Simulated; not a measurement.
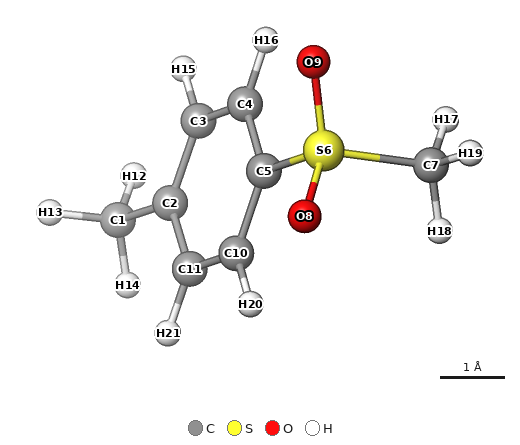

*The starting structure (ball-and-stick view, seen at a tilt; atoms are numbered from 1 in the order of the input).*

Bond lengths as drawn: C–C 1.38 to 1.50 Å, C–H 1.08 to 1.09 Å, C–S 1.76 to 1.77 Å and O–S 1.44 Å.

## Molecular dynamics of C$_{8}$H$_{10}$O$_{2}$S (part 1 of 2)

System: C$_{8}$H$_{10}$O$_{2}$S, SMILES Cc1ccc(S(C)(=O)=O)cc1.
Method: RKS BLYP/def2-SVP.

The geometry comes from this level: PBE0-D4/def2-TZVP. Figures and captions count atoms from 1; the log counts them from 0 in places.

**What the program printed**
```
Functional definition: BLYP
  name "BLYP"
  cite "Becke, Phys. Rev. A 38, 3098 (1988) doi:10.1103/PhysRevA.38.3098"
  cite "Lee, Yang & Parr, Phys. Rev. B 37, 785 (1988) doi:10.1103/PhysRevB.37.785"
  parameter beta = 0.0042
  parameter a = 0.04918
  parameter b = 0.132
  parameter c = 0.2533
  parameter d = 0.349
  exchange = b88_x(beta = beta)
  correlation = lyp_c(a = a, b = b, c = c, d = d)
2335 factors; their error is unknown
mean field evaluation 1: about -23341.1685 eV, gradient 1.1e2 eV
mean field evaluation 2: about -23285.7787 eV, gradient 2.0e2 eV
mean field evaluation 4: about -23368.1369 eV, gradient 1.8e1 eV
mean field evaluation 8: about -23368.9084 eV, gradient 1.4e-1 eV
mean field evaluation 16: about -23368.7783 eV, gradient 1.6e-3 eV
mean field -23368.77825170 eV, -858.7867608232 hartree, gradient 1.5e-5 eV, S^2 0.000000; 0 other end points of the search recorded, 0 dependent functions left out
the calculation of the forces begins
reference -23368.77864648 eV, -858.7867753310 hartree; 45, 45 occupied and 163, 163 virtual orbitals, 2335 factors
md step     0: t =     0.00 fs  T =   285.7 K  F+E_penalty+E_count = -23368.77825170 eV  E_kin = 0.775560 eV  (35 SCF iters)
these checks for a lower state are left out or cut short: starts, cluster_reference, orbital_swaps, neighbouring_geometries, increment
2335 factors; their error is unknown
mean field -23368.79922568 eV, -858.7875316026 hartree, gradient 1.2e-5 eV, S^2 0.000000; 0 other end points of the search recorded, 0 dependent functions left out
the calculation of the forces begins
reference -23368.79962123 eV, -858.7875461388 hartree; 45, 45 occupied and 163, 163 virtual orbitals, 2335 factors
md step     1: t =     1.00 fs  T =   312.9 K  F+E_penalty+E_count = -23368.79922568 eV  E_kin = 0.849466 eV  (33 SCF iters)
[... from here on the SCF iterations and repeated set-up lines of each step are left out, up to the last step ...]
md step     2: t =     2.00 fs  T =   287.9 K  F+E_penalty+E_count = -23368.74065645 eV  E_kin = 0.781600 eV  (34 SCF iters)
md step     3: t =     3.00 fs  T =   266.6 K  F+E_penalty+E_count = -23368.63756177 eV  E_kin = 0.723546 eV  (35 SCF iters)
md step     4: t =     4.00 fs  T =   250.6 K  F+E_penalty+E_count = -23368.55549746 eV  E_kin = 0.680135 eV  (35 SCF iters)
md step     5: t =     5.00 fs  T =   239.1 K  F+E_penalty+E_count = -23368.53883657 eV  E_kin = 0.649077 eV  (35 SCF iters)
md step     6: t =     6.00 fs  T =   254.3 K  F+E_penalty+E_count = -23368.55948909 eV  E_kin = 0.690168 eV  (35 SCF iters)
md step     7: t =     7.00 fs  T =   257.6 K  F+E_penalty+E_count = -23368.55910819 eV  E_kin = 0.699156 eV  (35 SCF iters)
md step     8: t =     8.00 fs  T =   240.8 K  F+E_penalty+E_count = -23368.51979721 eV  E_kin = 0.653607 eV  (35 SCF iters)
md step     9: t =     9.00 fs  T =   224.1 K  F+E_penalty+E_count = -23368.49436486 eV  E_kin = 0.608182 eV  (35 SCF iters)
md step    10: t =    10.00 fs  T =   224.5 K  F+E_penalty+E_count = -23368.54376629 eV  E_kin = 0.609333 eV  (35 SCF iters)
md step    11: t =    11.00 fs  T =   249.2 K  F+E_penalty+E_count = -23368.63524994 eV  E_kin = 0.676350 eV  (35 SCF iters)
md step    12: t =    12.00 fs  T =   267.1 K  F+E_penalty+E_count = -23368.67777673 eV  E_kin = 0.724971 eV  (35 SCF iters)
md step    13: t =    13.00 fs  T =   247.7 K  F+E_penalty+E_count = -23368.64497757 eV  E_kin = 0.672467 eV  (35 SCF iters)
md step    14: t =    14.00 fs  T =   237.2 K  F+E_penalty+E_count = -23368.57511366 eV  E_kin = 0.643987 eV  (35 SCF iters)
md step    15: t =    15.00 fs  T =   219.4 K  F+E_penalty+E_count = -23368.51984410 eV  E_kin = 0.595424 eV  (35 SCF iters)
md step    16: t =    16.00 fs  T =   201.0 K  F+E_penalty+E_count = -23368.50829124 eV  E_kin = 0.545731 eV  (35 SCF iters)
md step    17: t =    17.00 fs  T =   203.2 K  F+E_penalty+E_count = -23368.52700318 eV  E_kin = 0.551546 eV  (35 SCF iters)
md step    18: t =    18.00 fs  T =   229.7 K  F+E_penalty+E_count = -23368.52407675 eV  E_kin = 0.623567 eV  (35 SCF iters)
md step    19: t =    19.00 fs  T =   204.6 K  F+E_penalty+E_count = -23368.45338901 eV  E_kin = 0.555280 eV  (35 SCF iters)
md step    20: t =    20.00 fs  T =   174.8 K  F+E_penalty+E_count = -23368.39058636 eV  E_kin = 0.474503 eV  (37 SCF iters)
md step    21: t =    21.00 fs  T =   174.3 K  F+E_penalty+E_count = -23368.42606311 eV  E_kin = 0.473238 eV  (35 SCF iters)
md step    22: t =    22.00 fs  T =   213.8 K  F+E_penalty+E_count = -23368.53005854 eV  E_kin = 0.580366 eV  (35 SCF iters)
md step    23: t =    23.00 fs  T =   250.3 K  F+E_penalty+E_count = -23368.60461475 eV  E_kin = 0.679464 eV  (35 SCF iters)
md step    24: t =    24.00 fs  T =   260.9 K  F+E_penalty+E_count = -23368.61569671 eV  E_kin = 0.708221 eV  (35 SCF iters)
md step    25: t =    25.00 fs  T =   248.3 K  F+E_penalty+E_count = -23368.60802124 eV  E_kin = 0.673967 eV  (35 SCF iters)
md step    26: t =    26.00 fs  T =   262.8 K  F+E_penalty+E_count = -23368.63257391 eV  E_kin = 0.713234 eV  (35 SCF iters)
md step    27: t =    27.00 fs  T =   304.9 K  F+E_penalty+E_count = -23368.68523092 eV  E_kin = 0.827659 eV  (35 SCF iters)
md step    28: t =    28.00 fs  T =   329.1 K  F+E_penalty+E_count = -23368.72207078 eV  E_kin = 0.893197 eV  (35 SCF iters)
md step    29: t =    29.00 fs  T =   333.4 K  F+E_penalty+E_count = -23368.70619650 eV  E_kin = 0.904994 eV  (35 SCF iters)
md step    30: t =    30.00 fs  T =   303.7 K  F+E_penalty+E_count = -23368.63381345 eV  E_kin = 0.824438 eV  (34 SCF iters)
md step    31: t =    31.00 fs  T =   273.0 K  F+E_penalty+E_count = -23368.57046836 eV  E_kin = 0.741040 eV  (34 SCF iters)
md step    32: t =    32.00 fs  T =   273.3 K  F+E_penalty+E_count = -23368.57759911 eV  E_kin = 0.741867 eV  (34 SCF iters)
md step    33: t =    33.00 fs  T =   268.0 K  F+E_penalty+E_count = -23368.61322348 eV  E_kin = 0.727516 eV  (35 SCF iters)
md step    34: t =    34.00 fs  T =   263.6 K  F+E_penalty+E_count = -23368.61150397 eV  E_kin = 0.715431 eV  (35 SCF iters)
md step    35: t =    35.00 fs  T =   247.8 K  F+E_penalty+E_count = -23368.57359879 eV  E_kin = 0.672519 eV  (34 SCF iters)
md step    36: t =    36.00 fs  T =   236.9 K  F+E_penalty+E_count = -23368.54562401 eV  E_kin = 0.642957 eV  (35 SCF iters)
md step    37: t =    37.00 fs  T =   240.2 K  F+E_penalty+E_count = -23368.55673024 eV  E_kin = 0.651940 eV  (35 SCF iters)
md step    38: t =    38.00 fs  T =   233.7 K  F+E_penalty+E_count = -23368.59558608 eV  E_kin = 0.634309 eV  (35 SCF iters)
md step    39: t =    39.00 fs  T =   255.3 K  F+E_penalty+E_count = -23368.62295797 eV  E_kin = 0.693118 eV  (35 SCF iters)
md step    40: t =    40.00 fs  T =   245.4 K  F+E_penalty+E_count = -23368.60759028 eV  E_kin = 0.666243 eV  (35 SCF iters)
md step    41: t =    41.00 fs  T =   244.7 K  F+E_penalty+E_count = -23368.55876457 eV  E_kin = 0.664296 eV  (35 SCF iters)
md step    42: t =    42.00 fs  T =   231.8 K  F+E_penalty+E_count = -23368.52533931 eV  E_kin = 0.629312 eV  (36 SCF iters)
md step    43: t =    43.00 fs  T =   228.2 K  F+E_penalty+E_count = -23368.52923535 eV  E_kin = 0.619573 eV  (35 SCF iters)
md step    44: t =    44.00 fs  T =   230.0 K  F+E_penalty+E_count = -23368.53534007 eV  E_kin = 0.624320 eV  (35 SCF iters)
md step    45: t =    45.00 fs  T =   218.6 K  F+E_penalty+E_count = -23368.50958197 eV  E_kin = 0.593412 eV  (35 SCF iters)
md step    46: t =    46.00 fs  T =   183.2 K  F+E_penalty+E_count = -23368.46342038 eV  E_kin = 0.497406 eV  (35 SCF iters)
md step    47: t =    47.00 fs  T =   178.5 K  F+E_penalty+E_count = -23368.43467244 eV  E_kin = 0.484456 eV  (35 SCF iters)
md step    48: t =    48.00 fs  T =   174.6 K  F+E_penalty+E_count = -23368.42776931 eV  E_kin = 0.473835 eV  (35 SCF iters)
md step    49: t =    49.00 fs  T =   175.3 K  F+E_penalty+E_count = -23368.44509353 eV  E_kin = 0.475907 eV  (35 SCF iters)
these checks for a lower state are left out or cut short: starts, cluster_reference, orbital_swaps, neighbouring_geometries, increment
2335 factors; their error is unknown
mean field -23368.47523869 eV, -858.7756253006 hartree, gradient 1.6e-5 eV, S^2 0.000000; 0 other end points of the search recorded, 0 dependent functions left out
the calculation of the forces begins
reference -23368.47564430 eV, -858.7756402062 hartree; 45, 45 occupied and 163, 163 virtual orbitals, 2335 factors
2335 factors; their error is unknown
mean field evaluation 448: about -23368.4752 eV, gradient 9.2e-5 eV
mean field -23368.47523869 eV, -858.7756253006 hartree, gradient 2.2e-5 eV, S^2 0.000000; 1 other end points of the search recorded, 0 dependent functions left out
the calculation of the forces begins
reference -23368.47564430 eV, -858.7756402062 hartree; 45, 45 occupied and 163, 163 virtual orbitals, 2335 factors
md step    50: t =    50.00 fs  T =   178.5 K  F+E_penalty+E_count = -23368.47523869 eV  E_kin = 0.484610 eV  (37 SCF iters)
```

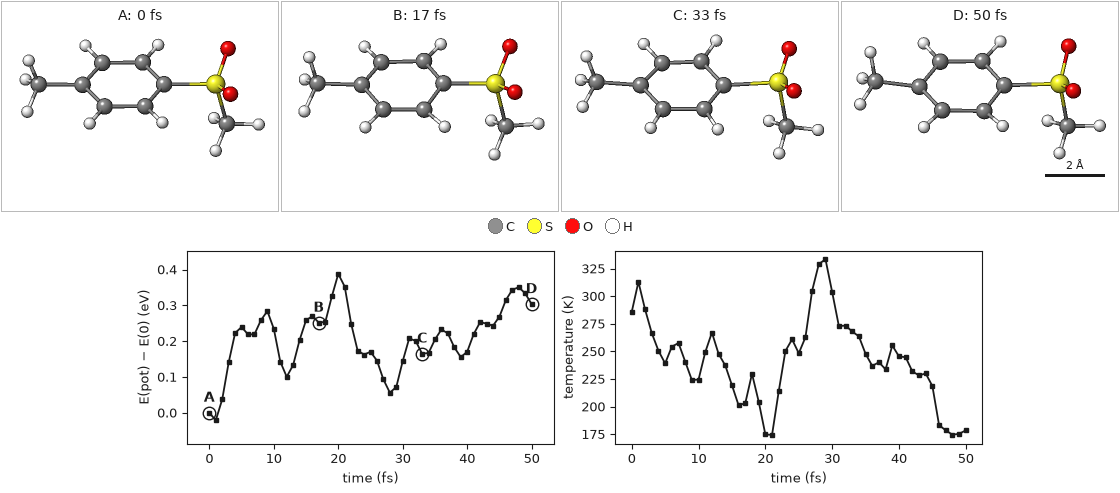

*Frames of the molecular dynamics (ball-and-stick, seen at a tilt) above the curves, on which the letters mark them.*

The trajectory kept here has 51 frames over 50 fs. The temperature starts at 286 K, ranges from 174 to 333 K and averages 245 K over the second half. The potential energy ends 0.303 eV above its first value. After an unweighted best fit of the last frame on the first, the root-mean-square displacement is 0.19 Å, and H14 has moved furthest (0.35 Å).

```
Total energy: -23368.47564430 eV, -858.7756402062 hartree
Atom 0 at     2.794912    -2.102255    -1.020363 Å, force     0.182260    -0.336181     1.049942 eV/Å
Atom 1 at     1.588791    -1.263000    -0.626291 Å, force    -0.035387     1.787725    -0.505881 eV/Å
Atom 2 at     1.264312    -1.077017     0.736322 Å, force    -1.050081     0.236454     0.430020 eV/Å
Atom 3 at     0.290812    -0.108422     1.162387 Å, force     0.244385    -0.246226     0.432334 eV/Å
Atom 4 at    -0.354044     0.707625     0.225396 Å, force     0.207781    -0.342906    -0.775154 eV/Å
Atom 5 at    -1.615803     2.002610     0.804740 Å, force     2.903967     0.083961     1.192302 eV/Å
Atom 6 at    -3.103917     1.058794     0.469872 Å, force    -1.211020     0.921358    -0.865961 eV/Å
Atom 7 at    -1.472739     3.179727    -0.146528 Å, force    -0.551821    -0.877771     1.157769 eV/Å
Atom 8 at    -1.389898     2.055149     2.346980 Å, force    -0.865366     0.328775    -2.672174 eV/Å
Atom 9 at    -0.058286     0.547375    -1.155739 Å, force     1.012729     0.220692    -0.067078 eV/Å
Atom 10 at     0.957257    -0.378986    -1.576290 Å, force    -0.471881    -0.511508     1.053708 eV/Å
Atom 11 at     2.715837    -3.054749    -0.415758 Å, force     0.420435     0.319721    -0.592602 eV/Å
Atom 12 at     3.739485    -1.564425    -0.683588 Å, force    -0.596755    -0.449980    -0.234802 eV/Å
Atom 13 at     2.911234    -2.324402    -2.102254 Å, force    -0.259196     0.006665     0.144196 eV/Å
Atom 14 at     1.726371    -1.736554     1.486104 Å, force     0.097313     0.124003     0.128517 eV/Å
Atom 15 at     0.009308     0.095198     2.224196 Å, force     0.428592    -0.442204    -0.345311 eV/Å
Atom 16 at    -2.894658     0.100200     0.948634 Å, force    -0.393606    -0.400210     0.155187 eV/Å
Atom 17 at    -3.228552     0.985167    -0.663445 Å, force     0.076762    -0.025742     1.127029 eV/Å
Atom 18 at    -3.944729     1.654593     0.934187 Å, force     0.364171    -0.642752    -0.263970 eV/Å
Atom 19 at    -0.478736     1.311666    -1.826544 Å, force    -0.054763    -0.259871    -0.337552 eV/Å
Atom 20 at     1.322774    -0.526543    -2.604428 Å, force    -0.448518     0.505996    -0.210519 eV/Å
Dipole moment:    -0.053606    -0.859956    -0.394836 e Å
```

**Trajectory as extended XYZ (Å, eV, eV/Å), 10 of the 51 frames kept, from step=0 to step=50**
```
21
Properties=species:S:1:pos:R:3:forces:R:3 step=0 time_fs=0.0 energy=-23368.77825 temperature=285.7
C     2.6137   -2.1469   -0.8611   -0.0472  -0.0331  -0.0114
C     1.5721   -1.1482   -0.4641    0.3467  -0.3700  -0.1462
C     1.1107   -1.0850    0.8490    0.1368  -0.2811   0.3409
C     0.1720   -0.1432    1.2316   -0.0945  -0.0061   0.4890
C    -0.3170    0.7472    0.2876    0.0218  -0.1491  -0.0564
S    -1.5210    1.9467    0.7635   -0.1700  -1.3595  -0.5084
C    -3.0637    1.1218    0.4844   -0.5722  -0.3719  -0.1284
O    -1.4465    3.0468   -0.1588    0.1363   2.5038  -2.1631
O    -1.3990    2.1671    2.1787    0.2466   0.4588   3.2703
C     0.1288    0.7087   -1.0249   -0.1108   0.3171  -0.3678
C     1.0679   -0.2391   -1.3916    0.1216   0.0161  -0.4458
H     2.5496   -3.0521   -0.2551    0.0185  -0.4793   0.2919
H     3.6165   -1.7307   -0.7233    0.5466   0.1730   0.0547
H     2.5177   -2.4269   -1.9113    0.0026  -0.1669  -0.5363
H     1.4993   -1.7813    1.5845    0.1964  -0.3630   0.3887
H    -0.1712   -0.0787    2.2571   -0.1762   0.0251   0.5221
H    -3.1158    0.2335    1.1120   -0.0945  -0.4608   0.2967
H    -3.1498    0.8663   -0.5705   -0.1110  -0.1522  -0.5232
H    -3.8391    1.8346    0.7682   -0.3826   0.3505   0.1396
H    -0.2478    1.4303   -1.7398   -0.1935   0.3614  -0.3690
H     1.4228   -0.2709   -2.4162    0.1786  -0.0130  -0.5380
21
Properties=species:S:1:pos:R:3:forces:R:3 step=6 time_fs=6.0 energy=-23368.55949 temperature=254.3
C     2.6086   -2.1468   -0.8911    1.0929  -0.6157   1.0792
C     1.5586   -1.1364   -0.4809    1.0409  -0.4941  -0.9821
C     1.0914   -1.0605    0.8466    2.1408  -2.4401  -0.0592
C     0.1829   -0.1705    1.2787   -1.4193   1.8787  -0.5718
C    -0.2767    0.7488    0.2706   -0.7323  -0.0733   1.0941
S    -1.5037    1.9456    0.7678   -0.6267   0.6627  -0.6903
C    -3.0758    1.0766    0.4841   -0.9009   0.1118  -0.4658
O    -1.4693    3.1175   -0.1328    0.1101   0.2738  -0.7195
O    -1.4031    2.1823    2.2089    0.1902  -0.1336   1.5822
C     0.0928    0.6933   -1.0630    0.9484   0.0221  -0.8511
C     1.0728   -0.2532   -1.4238   -1.1177   0.6678  -1.1546
H     2.5375   -3.0035   -0.1614    0.0418  -0.0007  -0.7677
H     3.6613   -1.7740   -0.7002   -0.5476   0.1447  -0.0534
H     2.6482   -2.4840   -1.9587   -0.5382   0.1046   0.4433
H     1.5407   -1.8094    1.5227   -0.2131   0.0816   0.2131
H    -0.1910   -0.1881    2.3120   -0.0256   0.3816  -0.1099
H    -3.0772    0.1711    1.1410   -0.3095   0.3791  -0.2822
H    -3.2226    0.8305   -0.6067    0.3003  -0.0306   0.6436
H    -3.8640    1.8503    0.7380    0.5011  -0.6813   0.1570
H    -0.2165    1.3399   -1.9155   -0.4354   0.1449   0.9567
H     1.2816   -0.2621   -2.5183    0.4999  -0.3840   0.5382
```

Cost: the run behind this (21 atoms in its input) needed 2.8 min on one NVIDIA H100 GPU, with 4 threads of AMD EPYC 7R13. The command was `dft run in.yaml --threads 4 --pin off --events-out ev --progress --plain --max-ram 66560MiB --backend cuda --devices 0, --max-vram 37GiB`. The host and GPU were shared with other jobs. The program was a development build.
